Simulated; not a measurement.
# A T-NbTe2 monolayer in a cell of 3 units: does it distort?

Does a charge-density wave form in a T-NbTe2 monolayer in a cell of 3 units, and how would photoemission show it? Spin–orbit coupling is left out of the bands unless a step names it.

Main program and level: unnamed code; DFT, LDA, plane-wave PAW, default files, scalar-relativistic.

## (1) Starting point

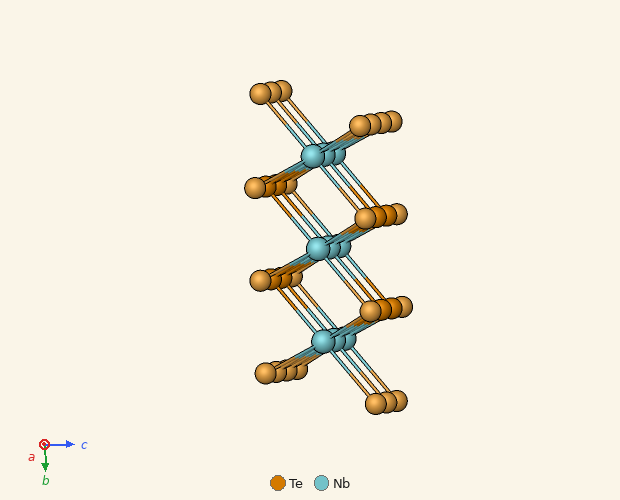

The starting structure, seen from the side, with the c axis across the page (tellurium orange, niobium teal). 2×2×1 cells are drawn. Some periodic images of atoms are drawn too.

The cell holds 3 atoms: 2 Te and 1 Nb. Its edges and angles: a = 3.720 Å, b = 3.720 Å, c = 18.637 Å, α = 90.0°, β = 90.0°, γ = 120.0°. It derives from NbTe2. How the cell was made: sheets cut from a layered crystal; 1 sheet. Regions: L1, 1 atom (1 Te); L2, 1 atom (1 Nb); L3, 1 atom (1 Te). Vacuum lies along c.

## (2) The plain sheet

The plain sheet, as typed and not relaxed, is the reference.

The input, input.yaml:

```yaml
crystal:
  lattice:
    - [3.720464079, 0.0, 0.0]
    - [-1.86023204, 3.222016407, 0.0]
    - [0.0, 0.0, 18.6365772019]
  atoms:
    - { symbol: Te, position: [0.333333333, 0.666666667, 0.597565587] }
    - { symbol: Nb, position: [0.0, 0.0, 0.5] }
    - { symbol: Te, position: [0.666666667, 0.333333333, 0.402434413] }
kpoints:
  mp_grid: { grid: [18, 18, 1] }
  band_path:
    path:
      - [0.3333333333333, 0.3333333333333, 0.0]
      - [0.0, 0.0, 0.0]
      - [0.5, 0.0, 0.0]
      - [0.3333333333333, 0.3333333333333, 0.0]
    npoints: 20
scf:
  occupations: { method: fermi_dirac, width: 0.02 }
  n_extra_bands: 8
hamiltonian:
  xc: lda
  pseudopotentials: { kind: paw }
output:
  forces: true
  write_potential: true
  volumetric_format: []
  dos:
    projected: true
    de: 0.05
    e_range: [-30, 12]
    method: { smearing: { sigma: 0.08, scheme: gaussian } }
  fatbands: true
```

Started as:

```bash
$ dft run input.yaml --threads 4 --pin off --max-ram 12288MiB --backend cpu --events-out ev --progress --plain --runs-dir out
```

Numbers of over 12 decimals in the logs are rounded to 6 here.

Log:

```text
scf.n_extra_bands = 8 over 23 filled bands (N_el = 45.0): the run solves 31 bands
Engine: dft, aarch64-unknown-linux-gnu
Pseudopotentials: kind: paw
Pseudopotential: Te, paw, valence charge 16, recommended cutoff 420 eV (normal), Te.paw
Pseudopotential: Nb, paw, valence charge 13, recommended cutoff 420 eV (normal), Nb.paw
Functional definition: SPW92
  exchange = slater_x
  correlation = pw_c
Crystal: 3 atoms, lattice volume = 223.404 Å³
Basis set: ecut = 420 eV, 4395 PW (Γ)
Bands: 31, of which v1, the nominal top of the filled ones, is band 23 counted from 1 (22 counted from 0)
Symmetry: 12 space group operations
Space group: P-3m1 (ITA 164), of the structure as read, at distance tolerance 6.1e-5 Å
k-points: 37 of 324
Non-local potential: Te, projectors of the file, l = 0: 2, l = 1: 2, l = 2: 2, l = 3: 2
Non-local potential: Nb, projectors of the file, l = 0: 3, l = 1: 2, l = 2: 2, l = 3: 1
PAW form: soft (Blöchl's): semilocal exchange-correlation on the pseudo side does not see the compensation charge
PAW frozen core: Te, regenerated for the run's functional, and the local potential with it (the file was generated under x = pbe(κ = 0.804, μ = 0.219515), c = pbe(β = 0.066725))
PAW frozen core: Nb, regenerated for the run's functional, and the local potential with it (the file was generated under x = pbe(κ = 0.804, μ = 0.219515), c = pbe(β = 0.066725))
PAW one-centre angular grid: Te, 590 points (default); XC on 64 Gauss nodes
PAW one-centre angular grid: Nb, 590 points (default); XC on 64 Gauss nodes
Initial density: superposition of atomic densities (neutral atoms: chi_scale 0, normalization atom), corrected by the library's trained network
Initial wavefunctions: pseudopotential atomic-orbital guess
Functional: x = slater, c = lda
SCF iter   1: F=—  HF=-18097.983829 eV  |F-HF|=—  |Δ(HF+E_count)|=         —  Δρ=3.45e-3  dr2=1.54e-2  ethr=1.77e-3  ⟨swp⟩=9.3  Hψ=5945  notcnv=0  defer=1
preconditioner: auto → LDOS  [metal: Δε(μ)=0.014 eV  Ē_g=8.375 eV  σ=0.020 eV  W_gap=0.17  n_scr=42 (ndim 8)  ℏωp=10.2 eV  f_vac=0.605  D(μ)=5.32/eV (n_scr^D=42)  β→1.0]
SCF iter   2: F=—  HF=-18097.981208 eV  |F-HF|=—  |Δ(HF+E_count)|=   2.62e-3  Δρ=1.15e-3  dr2=5.68e-3  ethr=3.41e-5  ⟨swp⟩=3.0  Hψ=2541  notcnv=0  defer=131
SCF iter   3: F=—  HF=-18097.980222 eV  |F-HF|=—  |Δ(HF+E_count)|=   9.85e-4  Δρ=4.67e-4  dr2=1.19e-3  ethr=1.26e-5  ⟨swp⟩=3.0  Hψ=2018  notcnv=0  defer=131
SCF iter   4: F=—  HF=-18097.980125 eV  |F-HF|=—  |Δ(HF+E_count)|=   9.75e-5  Δρ=2.56e-4  dr2=3.92e-4  ethr=2.64e-6  ⟨swp⟩=2.6  Hψ=1833  notcnv=0  defer=131
SCF iter   5: F=—  HF=-18097.980080 eV  |F-HF|=—  |Δ(HF+E_count)|=   4.51e-5  Δρ=1.15e-4  dr2=3.31e-5  ethr=8.72e-7  ⟨swp⟩=2.0  Hψ=1679  notcnv=0  defer=131
SCF iter   6: F=—  HF=-18097.980042 eV  |F-HF|=—  |Δ(HF+E_count)|=   3.82e-5  Δρ=2.79e-5  dr2=4.13e-6  ethr=7.36e-8  ⟨swp⟩=2.0  Hψ=1819  notcnv=0  defer=131
SCF iter   7: F=-18097.980043 eV  HF=-18097.980042 eV  |F-HF|=6.13e-8  |Δ(HF+E_count)|=   9.07e-7  Δρ=5.88e-6  dr2=9.00e-8  ethr=2.22e-10  ⟨swp⟩=17.5  Hψ=9422  notcnv=0
SCF 1 converged in 7 iterations: F = -18097.980043 eV  dr2 = 9.00e-8
  greatest PAW one-centre occupation: 0.999 electrons in one spin orbital (limit 2), on the Te atom at site 2 (counted from 0), in its partial waves of l = 2
NSCF: frozen V_eff on 61 k-points
WARN: The output density's exchange-correlation potential varies sharply where the density is thin. Do not read a vacuum level from v_tot or v_xc, or from such a field of the output density. On a cell that repeats whose density bears no net charge and no dipole along the vacuum's axis use v_es (v_loc + v_h of the components); under efield.dipole_correction with no amplitude use v_es + v_field, which holds any externa [...]
SCF converged after 7 iterations
Free energy (F): -18097.980043 eV
Harris-Foulkes:  -18097.980042 eV  (|F-HF|=6.13e-8)
Internal energy: -18097.973010 eV  (E = F + TS)
E sigma→0 (E₀):  -18097.976526 eV
Entropy (-TS):   -0.007032 eV (-2.344 meV/atom)
Fermi energy:    0.945868 eV
--- Per-component energies (eV) ---
  E_band       = -1063.077639
  E_kinetic    = 755.690583
  E_local      = -26380.514698  (includes V_loc(G=0)·N_el)
  E_nonlocal   = -484.564555
  E_hartree    = 13171.855973
  E_xc         = -420.714961
  E_vxc        = -420.546961  (∫ρ·V_xc dr)
  E_paw        = -11985.804166  (= ΣΔE_a)
  E_vpaw       = -876.813374  (= ΣTr[D̂ρ^β])
  E_aug_tail   = -0.000373  (compensation charges beyond the density's cutoff)
  E_ewald      = 7244.296171
  E_core_change = 1.783017  (= ΣΔE_core)
  E_smearing   = -0.007032  (= −TS)
  E_closure    = 0.000000  (closes the sum)
  Σ components = -18097.980043   (vs F -18097.980043, Δ=0.00e0)
--- Forces (eV/Å), atoms counted from 1 ---
  atom   1  Te    -0.00000000     0.00000000    -0.44861931
  atom   2  Nb     0.00000000    -0.00000000     0.00000000
  atom   3  Te     0.00000000    -0.00000000     0.44861931
  max |Σ_I F_I| component: 3.47e-18 eV/Å
--- Band table (eV; the first three rows and the last of 37) ---
  k-point 0: bands = [... 19 lower, -0.9135, 0.9057, 1.0156, 1.0156, 1.9122, 1.9122, 4.6529, 4.6529, ... 4 higher]
  k-point 1: bands = [... 19 lower, -0.6814, 0.7545, 0.8847, 0.9352, 1.9040, 2.0240, 4.3817, 4.6014, ... 4 higher]
  k-point 2: bands = [... 19 lower, -0.4578, 0.1856, 0.6256, 0.8962, 1.9225, 2.2229, 3.8764, 4.4854, ... 4 higher]
  k-point 36: bands = [... 19 lower, -1.8480, -1.5289, -1.5289, 2.0409, 2.0409, 2.0783, 3.9776, 3.9776, ... 4 higher]
```

Elapsed: 8.2 s, on 4 threads of Arm Neoverse V1, shared host; peak memory 0.61 GiB.

Numbers from this step:

```yaml
free_energy: -18097.9800 eV
energy_at_zero_smearing: -18097.9765 eV
smearing_term_ts: 0.007032 eV
fermi_energy: 0.9459 eV
symmetry_operations: 12
zero_of_energy: Fermi level
share_of_occupied_states_in_no_projected_shell: 0.0097 of the occupied states in the window
dos_at_the_fermi_level: 3.688 states/eV/cell
work_function_upper_face: 4.888 eV
work_function_lower_face: 4.888 eV
```

Electronic bands along the path, in eV, zero at the Fermi level; # counts the bands kept:

```
point     #3     #4     #5     #6     #7    #8    #9   #10
    K  -3.99  -2.79  -2.48  -2.48   1.09  1.09  1.13  3.03
    Γ  -2.09  -1.86  -0.04   0.07   0.07  0.97  0.97  3.71
    M  -3.07  -2.36  -1.90  -0.85  -0.65  1.39  1.88  3.46
    K  -3.99  -2.79  -2.48  -2.48   1.09  1.09  1.13  3.03
```

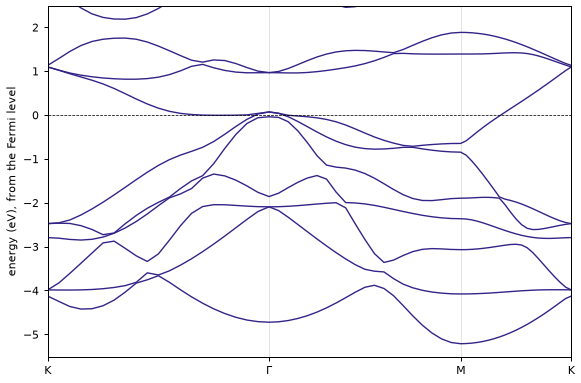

Electronic bands along the path.

The DOS has structure finer than the step of the table below, so its rows give means over 1 eV, whole bins alone (the curve runs from -14.0 to 5.12 eV). Peaks (eV: height): total -4.0: 6.60, -2.0: 4.84, 1.4: 5.10, 3.5: 4.87; Te 5p -4.0: 5.00, -3.0: 2.51, -1.9: 3.36, 3.5: 1.98; Nb 4d 0.0: 2.59, 1.4: 3.77, 1.7: 3.90, 3.5: 1.88; Te 5s -10.6: 3.90; Nb 5s -11.9: 0.230, -4.4: 0.222, 3.5: 0.398, 5.0: 0.670.

* holds the states left over by the projection beside any projected weight of its own. DOS against E, zero at the Fermi level; means over each step; values in states/eV/cell:

```
E (eV)   total    Te 5p    Nb 4d    Te 5s    Nb 5s   Nb 5p*    Te 4d
   -13  1.8e-4        0        0   1.1e-4   6.6e-5        0        0
   -12   0.615   0.0159  0.00426    0.424    0.168  0.00250   2.7e-5
   -11    3.23   0.0711    0.283     2.74    0.124   0.0195   1.8e-4
   -10   0.152  0.00170  0.00966    0.138   6.6e-4  0.00118   6.7e-6
    -9       0        0        0        0        0        0        0
    -8       0        0        0        0        0        0        0
    -7       0        0        0        0        0        0        0
    -6       0        0        0        0        0        0        0
    -5   0.813    0.509    0.181   0.0222   0.0936  0.00711   3.2e-4
    -4    2.79     1.96    0.567   0.0858    0.134   0.0434   8.6e-4
    -3    3.04     1.90    0.961   0.0908   0.0437   0.0438  0.00116
    -2    3.55     2.27     1.12   0.0835   0.0237   0.0588  0.00152
    -1    1.76     1.13    0.564   0.0272  0.00868   0.0357   6.2e-4
     0    1.76    0.535     1.17  0.00906  0.00594   0.0342   8.9e-4
     1    2.92    0.985     1.84   0.0147   0.0263   0.0486   6.0e-4
     2    1.92    0.402     1.38   0.0193   0.0544   0.0648   5.4e-4
     3    2.38    0.994     1.06   0.0841   0.0434    0.198  0.00135
     4    1.31    0.423    0.434   0.0553   0.0914    0.305   4.5e-4
```

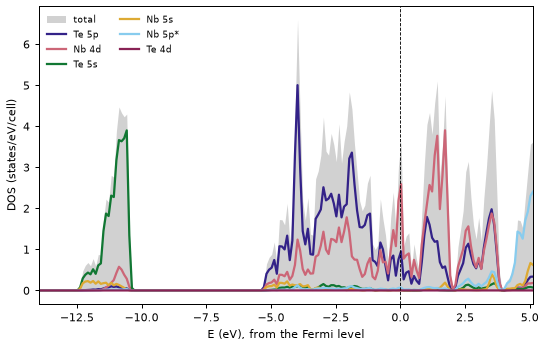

DOS against E.

This run's widths, added to any smearing of the DOS itself: Gaussian 0.3 eV, Lorentzian 0.05 eV plus 0.08 an eV of depth. Table of intensity by binding energy, zero at the Fermi level; values in % of the maximum within 13 eV:

```
binding energy (eV)  21.2 eV  100 eV  1486.7 eV  9251.7 eV
                  0     48.8    13.8       35.4       10.7
                  2     98.8    45.8       99.5       55.4
                  4     67.3    38.6       76.8       49.0
                  6     2.73    2.72       3.79       3.04
                  8    0.862    3.78       3.11       3.85
                 10     2.68    32.3       23.1       32.4
                 12        -    36.8       25.6       36.5
```

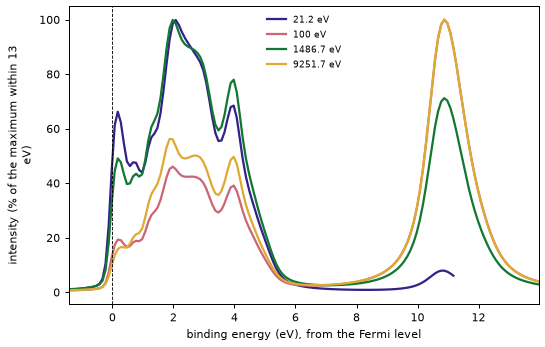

Intensity, plotted against binding energy.

From the Fermi level. Planar mean, electrostatic potential against z:

```
z (Å)  planar mean, electrostatic potential (eV)
    0                                       4.89
    2                                       4.89
    4                                       4.88
    6                                       3.99
    8                                      -3.24
   10                                      -5.67
   12                                     -0.423
   14                                       4.87
   16                                       4.89
   18                                       4.89
```

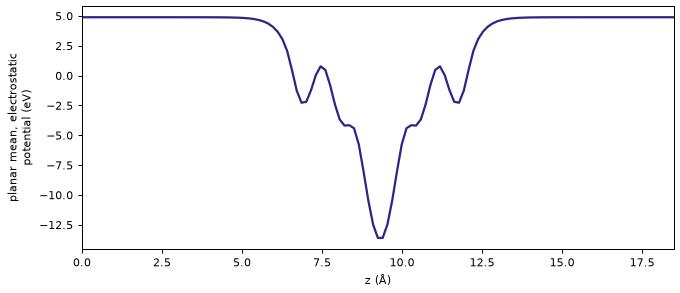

Planar mean, electrostatic potential, plotted against z.

The spectra weight each projected shell by its atomic cross section (Dirac–Hartree–Slater) and angular factor, for linear light with the analyser at 30° from the polarisation. Broadening, on top of any smearing of the DOS itself: a Gaussian of 0.3 eV and a Lorentzian of 0.05 eV plus 0.08 times the binding energy (full widths), Fermi edge at 20 K. Each atom is damped by exp[−depth/(λ cos θ)], θ = 0° from the normal, λ from the universal curve. Curves are cut 10 eV under the photon energy, above any shell that the free atom's threshold puts out of reach, or at the lower edge of the window: 11.2 eV at 21.2 eV, 14 eV at 100 eV, 14 eV at 1486.7 eV and 14 eV at 9251.7 eV. Dipole terms alone, which is rough above 3 keV; no background, satellites or final-state effects.

How the area divides among the shells (%):

```
shell  21.2 eV  100 eV  1486.7 eV  9251.7 eV
Te 5s      0.2    58.9       29.8       55.1
Te 5p     47.1    28.2       46.8       41.1
Nb 5s      0.0     3.0        1.2        1.9
Nb 4d     52.5     9.0       21.9        1.7
```

At the Fermi level the DOS is 3.69 states/eV a cell, and on the broadened curves Nb 4d holds 71 % of the total there.

(Continued in part 2 of 3.)

[Logs are printed without paths, hosts, clocks, repeated set-up lines and the standing remarks that a program may print on its own settings, such as how far it seeks lower states.]

[Hosts, paths, dates, database ids (printed as entryN), source tags and the programs' standing remarks are cut or masked in the printed files.]

[Maps of the electrostatic potential energy from the program leave out the sawtooth potential of an applied field or a dipole correction, so their vacuum need not be flat; work functions include it.]
